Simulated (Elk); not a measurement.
## Does RbMnF3 carry moments in Elk?

Aim: find out whether RbMnF3 carries moments when they start parallel, and what they gain.

Program: Elk 11.2.3 (patched build). Level of theory: PBE; all-electron APW+lo, Dirac cores, scalar-relativistic bands. Results are calculated unless marked as measured.

## 1. The starting structure

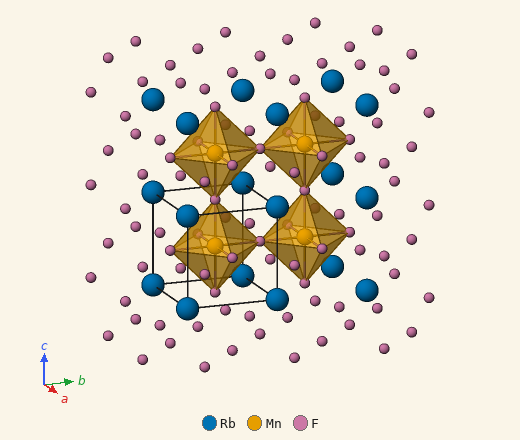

The starting structure, seen slightly off an axis (rubidium blue, manganese orange, fluorine pink). 1×2×2 cells are drawn. Some periodic images of atoms are drawn too.

The cell comes from a database of computed structures and need not be the stable phase.

## 2. Start 1: ferro +

The parallel start comes first: it fits the smallest cell, keeps the most symmetry and shows whether parallel moments form.

Moments are seeded by fields in the spheres (the last three columns under atoms), set against the wanted direction and reduced each loop.

File elk.in:

```
tasks
  0

xctype
  20

rgkmax
  7.0

nempty
  14

swidth
  0.005

reducebf
  0.6

epsengy
  1e-05

maxscl
  100

lmaxi
  3

spinpol
  .true.

sppath
  './'

avec
  7.99821317471 0.00000000000 0.00000000000
  0.00000000000 7.99821317471 0.00000000000
  0.00000000000 0.00000000000 7.99821317471

atoms
  3
  'Rb.in'
  1
  0.0000000000 0.0000000000 0.0000000000   0.000000 0.000000 0.000000
  'Mn.in'
  1
  0.5000000000 0.5000000000 0.5000000000   0.000000 0.000000 -0.337500
  'F.in'
  3
  0.5000000000 0.0000000000 0.5000000000   0.000000 0.000000 0.000000
  0.5000000000 0.5000000000 0.0000000000   0.000000 0.000000 0.000000
  0.0000000000 0.5000000000 0.5000000000   0.000000 0.000000 0.000000

ngridk
  6 6 6
```

On the command line:

```bash
$ OMP_NUM_THREADS=2 elk
```

Numbers of over 12 decimals in the logs are rounded to 6 here.

What it wrote:

```text
┌─────────────────────────┐
│ Elk code version 11.2.3 │
└─────────────────────────┘

All units are atomic (Hartree, Bohr, etc.)

┌─────────────────────────────────────────────────┐
│ Ground-state run starting from atomic densities │
└─────────────────────────────────────────────────┘

Lattice vectors :
   7.998213175       0.000000000       0.000000000
   0.000000000       7.998213175       0.000000000
   0.000000000       0.000000000       7.998213175

Reciprocal lattice vectors :
  0.7855736237       0.000000000       0.000000000
   0.000000000      0.7855736237       0.000000000
   0.000000000       0.000000000      0.7855736237

Unit cell volume      :    511.6570062
Brillouin zone volume :   0.4847978440

Muffin-tin inner radius fraction :   0.1000000000E-01

Nuclei treated as point charges

Species : 1 (Rb)
 parameters loaded from : Rb.in
 name : rubidium
 nuclear charge    :   -37.00000000
 electronic charge :    37.00000000
 atomic mass :    155798.2686
 muffin-tin radius :    2.600000000
 number of radial points in muffin-tin :   1193
 inner part over the whole radius :   0.9947532429E-02
 number on inner part of muffin-tin    :    847
 approximate nuclear radius :   0.7999050501E-04
 number of mesh points to nuclear radius :    413
 atomic positions (lattice), magnetic fields (Cartesian) :
  1 :   0.00000000  0.00000000  0.00000000    0.00000000  0.00000000  0.00000000

Species : 2 (Mn)
 parameters loaded from : Mn.in
 name : manganese
 nuclear charge    :   -25.00000000
 electronic charge :    25.00000000
 atomic mass :    100145.9370
 muffin-tin radius :    2.154058139
 number of radial points in muffin-tin :    993
 inner part over the whole radius :   0.9960543179E-02
 number on inner part of muffin-tin    :    698
 approximate nuclear radius :   0.7074591925E-04
 number of mesh points to nuclear radius :    332
 atomic positions (lattice), magnetic fields (Cartesian) :
  1 :   0.50000000  0.50000000  0.50000000    0.00000000  0.00000000 -0.33750000

Species : 3 (F)
 parameters loaded from : F.in
 name : fluorine
 nuclear charge    :   -9.000000000
 electronic charge :    9.000000000
 atomic mass :    34631.97045
 muffin-tin radius :    1.795048449
 number of radial points in muffin-tin :    593
 inner part over the whole radius :   0.9785268453E-02
 number on inner part of muffin-tin    :    408
 approximate nuclear radius :   0.5278478738E-04
 number of mesh points to nuclear radius :    176
 atomic positions (lattice), magnetic fields (Cartesian) :
  1 :   0.50000000  0.00000000  0.50000000    0.00000000  0.00000000  0.00000000
  2 :   0.50000000  0.50000000  0.00000000    0.00000000  0.00000000  0.00000000
  3 :   0.00000000  0.50000000  0.50000000    0.00000000  0.00000000  0.00000000

Total number of atoms per unit cell :    5
Total muffin-tin volume :    188.1720469
 ratio of muffin-tin to unit cell volume :   0.3677699017

Spin treatment :
 spin-polarised
 global magnetic field (Cartesian) :    0.000000000       0.000000000       0.000000000
 collinear magnetisation in z-direction

Number of Bravais lattice symmetries :   48
Number of crystal symmetries         :   48
Crystal has inversion symmetry
Real symmetric eigensolver will be used

k-point grid :      6     6     6
k-point offset :    0.000000000       0.000000000       0.000000000
k-point set is reduced with full crystal symmetry group
Total number of k-points :       20

Muffin-tin radius times maximum |G+k| :    7.000000000
 using average radius
Maximum |G+k| for APW functions       :    3.451947685
Maximum (1/2)|G+k|²                   :    5.957971411
Maximum |G| for potential and density :    12.00000000
Constant for pseudocharge density :    8
 order of it for each species :   15  15  15
 order of it for pair densities of each species (exact exchange by exxq0 0: 15) :   15  11   6
Radial integration step length :    1

G-vector grid sizes :     32    32    32
Number of G-vectors :    14939

Maximum angular momentum used for
 APW functions            :    8
 outer part of muffin-tin :    6
 inner part of muffin-tin :    3

Total nuclear charge    :   -89.00000000
Total core charge       :    44.00000000
Total valence charge    :    45.00000000
Total excess charge     :    0.000000000
Total electronic charge :    89.00000000

Effective Wigner radius, rₛ :    1.111305430

Number of empty states         :     70
Total number of valence states :    186
Total number of core states    :     44

Third-order local-orbitals added for an l without core states : T
Total number of local-orbitals :     64

Exchange-correlation functional :     20     0     0
 Perdew-Burke-Ernzerhof, Phys. Rev. Lett. 77, 3865 (1996)
 gradient requirement :    1
 generalised gradient approximation (GGA)

Smearing type :    3
 Fermi-Dirac
Smearing width :   0.5000000000E-02
Effective electronic temperature (K) :    1578.875124

Mixing type :    3
 Broyden mixing, J. Phys. A: Math. Gen. 17, L317 (1984)

Kohn-Sham potential initialised from atomic data

┌──────────────────────────────┐
│ Self-consistent loop started │
└──────────────────────────────┘

┌─────────────────┐
│ Loop number : 1 │
└─────────────────┘

Energies :
 Fermi                       :     0.30695796592100E-01
 sum of occupied eigenvalues :     -2584.6148045042
 electron kinetic            :      4542.9928321083
 core electron kinetic       :      4306.5239228820
 Coulomb                     :     -8798.4829333864
 Coulomb potential           :     -6873.9895798264
 nuclear-nuclear             :     -588.07560592051
 electron-nuclear            :     -9560.5969556834
 Hartree                     :      1350.1896282175
 Madelung                    :     -5361.4881434733
 xc potential                :     -253.40429119807
 xc effective B-field        :    -0.376395
 external B-field            :      0.000000
 exchange                    :     -181.27676519869
 correlation                 :     -3.859702
 electron entropic           :    -0.30970921037376E-02
 total energy                :     -4440.6296657263
 (external B-field energy excluded from total)

Density of states at Fermi energy :    32.39684398
 (states/Hartree/unit cell)

Estimated indirect band gap :   0.6687889023E-02
 from k-point 19 to k-point 1
Estimated direct band gap   :   0.2121660409E-01
 at k-point 10

Charges :
 core                        :    44.00000000
 valence                     :    45.00000000
 interstitial                :    4.135188603
 muffin-tins (core leakage)
  species : 1 (Rb)
   atom 1                    :    35.31042483     (  0.9356417691E-04)
  species : 2 (Mn)
   atom 1                    :    22.98600675     ( -0.2184230183E-06)
  species : 3 (F)
[...]
species : 2 (Mn)
   atom 1                    :    4.295284692
  species : 3 (F)
   atom 1                    :   0.7047086505E-01
   atom 2                    :   0.7047086505E-01
   atom 3                    :   0.7047086505E-01
 total in muffin-tins        :    4.509586389
 total moment                :    4.802484762

┌─────────────────┐
│ Loop number : 2 │
└─────────────────┘

Energies :
 Fermi                       :     0.32111384753540E-01
 sum of occupied eigenvalues :     -2584.4923013631
 electron kinetic            :      4538.4419357456
 core electron kinetic       :      4304.4292202089
 Coulomb                     :     -8798.4049226659
 Coulomb potential           :     -6873.9478054089
 nuclear-nuclear             :     -588.07560592051
 electron-nuclear            :     -9560.4806182974
 Hartree                     :      1350.1513015520
 Madelung                    :     -5361.4310199614
 xc potential                :     -248.73949239393
 xc effective B-field        :    -0.377030
 external B-field            :      0.000000
 exchange                    :     -181.26467942508
 correlation                 :     -3.859669
 electron entropic           :    -0.30358909875241E-02
 total energy                :     -4445.0903714835
 (external B-field energy excluded from total)

Density of states at Fermi energy :    31.65987893
 (states/Hartree/unit cell)

Estimated indirect band gap :   0.6927660844E-02
 from k-point 19 to k-point 1
Estimated direct band gap   :   0.2153735333E-01
 at k-point 10

Charges :
 core                        :    44.00000000
 valence                     :    45.00000000
 interstitial                :    4.143558041
 muffin-tins (core leakage)
  species : 1 (Rb)
   atom 1                    :    35.31251202     (  0.9352053884E-04)
  species : 2 (Mn)
   atom 1                    :    22.98889814     ( -0.2184227679E-06)
  species : 3 (F)
   atom 1                    :    8.851677268     ( -0.2864497874E-06)
   atom 2                    :    8.851677268     ( -0.2864497874E-06)
   atom 3                    :    8.851677268     ( -0.2864497874E-06)
 total in muffin-tins        :    84.85644196
 total calculated charge     :    88.99960797
 total charge                :    89.00000000
 error                       :   0.3920252663E-03

Moments :
 interstitial                :   0.2928415800
 muffin-tins
  species : 1 (Rb)
   atom 1                    :   0.2860132313E-02
  species : 2 (Mn)
   atom 1                    :    4.299126755
  species : 3 (F)
   atom 1                    :   0.7090429247E-01
   atom 2                    :   0.7090429247E-01
   atom 3                    :   0.7090429247E-01
 total in muffin-tins        :    4.514699765
 total moment                :    4.807541345

RMS change in Kohn-Sham potential (target) :    2.931392368     (  0.1000000000E-05)
Absolute change in total energy (target)   :    4.460705757     (  0.1000000000E-04)

[... loops 3 to 15 left out ...]

┌──────────────────┐
│ Loop number : 16 │
└──────────────────┘

Energies :
 Fermi                       :     0.187422
 sum of occupied eigenvalues :     -2572.6636568351
 electron kinetic            :      4539.1092690982
 core electron kinetic       :      4305.9691794827
 Coulomb                     :     -8794.5108947119
 Coulomb potential           :     -6872.0570049489
 nuclear-nuclear             :     -588.07560592051
 electron-nuclear            :     -9554.3965852489
 Hartree                     :      1347.9612964575
 Madelung                    :     -5358.4823922374
 xc potential                :     -239.30913003499
 xc effective B-field        :    -0.406788
 external B-field            :      0.000000
 exchange                    :     -180.76015840914
 correlation                 :     -3.857647
 electron entropic           :    -0.41018873697629E-04
 total energy                :     -4440.0194715852
 (external B-field energy excluded from total)

Density of states at Fermi energy :   0.2031065320
 (states/Hartree/unit cell)

Estimated indirect band gap :   0.5753567732E-01
 from k-point 19 to k-point 1
Estimated direct band gap   :   0.7716102868E-01
 at k-point 10

Charges :
 core                        :    44.00000000
 valence                     :    45.00000000
 interstitial                :    4.463308519
 muffin-tins (core leakage)
  species : 1 (Rb)
   atom 1                    :    35.42565874     (  0.9314513949E-04)
  species : 2 (Mn)
   atom 1                    :    23.06752906     ( -0.2184210040E-06)
  species : 3 (F)
   atom 1                    :    8.681167891     ( -0.2864323112E-06)
   atom 2                    :    8.681167891     ( -0.2864323112E-06)
   atom 3                    :    8.681167891     ( -0.2864323112E-06)
 total in muffin-tins        :    84.53669148
 total calculated charge     :    88.99963005
 total charge                :    89.00000000
 error                       :   0.3699458580E-03

Moments :
 interstitial                :   0.2957213825
 muffin-tins
  species : 1 (Rb)
   atom 1                    :   0.1104203447E-02
  species : 2 (Mn)
   atom 1                    :    4.480063877
  species : 3 (F)
   atom 1                    :   0.7401430866E-01
   atom 2                    :   0.7401430866E-01
   atom 3                    :   0.7401430866E-01
 total in muffin-tins        :    4.703211006
 total moment                :    4.998932389

RMS change in Kohn-Sham potential (target) :   0.1565711229E-06 (  0.1000000000E-05)
Absolute change in total energy (target)   :   0.3197376827E-05 (  0.1000000000E-04)

Convergence targets achieved

┌──────────────────┐
│ Loop number : 17 │
└──────────────────┘

Energies :
 Fermi                       :     0.187422
 sum of occupied eigenvalues :     -2572.6636562870
 electron kinetic            :      4539.1092687809
 core electron kinetic       :      4305.9691801617
 Coulomb                     :     -8794.5108950576
 Coulomb potential           :     -6872.0570052003
 nuclear-nuclear             :     -588.07560592051
 electron-nuclear            :     -9554.3965856408
 Hartree                     :      1347.9612965037
 Madelung                    :     -5358.4823924574
 xc potential                :     -239.30913086534
 xc effective B-field        :    -0.406788
 external B-field            :      0.000000
 exchange                    :     -180.76015826110
 correlation                 :     -3.857647
 electron entropic           :    -0.41020778469449E-04
 total energy                :     -4440.0194721165
 (external B-field energy excluded from total)

Density of states at Fermi energy :   0.2031172106
 (states/Hartree/unit cell)

Estimated indirect band gap :   0.5753551907E-01
 from k-point 19 to k-point 1
Estimated direct band gap   :   0.7716048495E-01
 at k-point 10

Charges :
 core                        :    44.00000000
 valence                     :    45.00000000
 interstitial                :    4.463308579
 muffin-tins (core leakage)
  species : 1 (Rb)
   atom 1                    :    35.42565869     (  0.9314513435E-04)
  species : 2 (Mn)
   atom 1                    :    23.06752915     ( -0.2184211993E-06)
  species : 3 (F)
   atom 1                    :    8.681167859     ( -0.2864322357E-06)
   atom 2                    :    8.681167859     ( -0.2864322357E-06)
   atom 3                    :    8.681167859     ( -0.2864322357E-06)
 total in muffin-tins        :    84.53669142
 total calculated charge     :    88.99963005
 total charge                :    89.00000000
 error                       :   0.3699458825E-03

Moments :
 interstitial                :   0.2957214521
 muffin-tins
  species : 1 (Rb)
   atom 1                    :   0.1104201870E-02
  species : 2 (Mn)
   atom 1                    :    4.480062973
  species : 3 (F)
   atom 1                    :   0.7401456912E-01
   atom 2                    :   0.7401456912E-01
   atom 3                    :   0.7401456912E-01
 total in muffin-tins        :    4.703210882
 total moment                :    4.998932335

┌──────────────────────────────┐
│ Self-consistent loop stopped │
└──────────────────────────────┘

Wrote STATE.OUT
```

It took 13 min on 2 threads of Intel Xeon Platinum 8488C (Sapphire Rapids), shared host; peak memory 0.26 GiB; 25 min of CPU time.

Spin moment in the muffin-tin sphere by atom:

| atom | spin moment in the muffin-tin sphere (μB) |
| --- | --- |
| Rb1 | 0.00 |
| Mn2 | 4.48 |
| F3 | 0.07 |
| F4 | 0.07 |
| F5 | 0.07 |

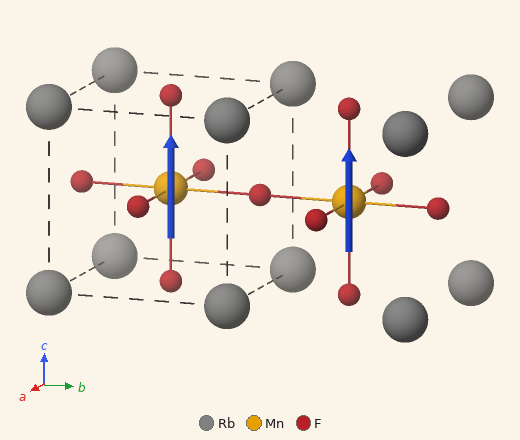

Spin moment in the muffin-tin sphere as arrows, the longest 4.48 μB. Up and down stand for the sign. Arrows give size and sign along the axis of quantisation, drawn up and down the page. 1×2×1 cells are drawn. Some periodic images of atoms are drawn too.

This step gave:

- density of states at the Fermi level: 0.007464 states/eV/cell
- moment between the spheres: 0.2957 μB
- magnetization: 4.999 μB
- final state: ferromagnetic

After 17 cycles the largest moment stands at 4.48 μB.

(Part 1 of 2 ends here.)

[Logs and program files are shortened in this print: banners, set-up blocks, solver, clock and traceback lines can be left out without a mark of their own.]

[Logs are printed without paths, hosts, clocks, repeated set-up lines and the standing remarks that a program may print on its own settings, such as how far it seeks lower states.]

[Hosts, paths, dates, database ids (printed as entryN), source tags and the programs' standing remarks are cut or masked in the printed files.]

[Where a cell is said to come from a database of computed structures, the database is the Materials Project.]
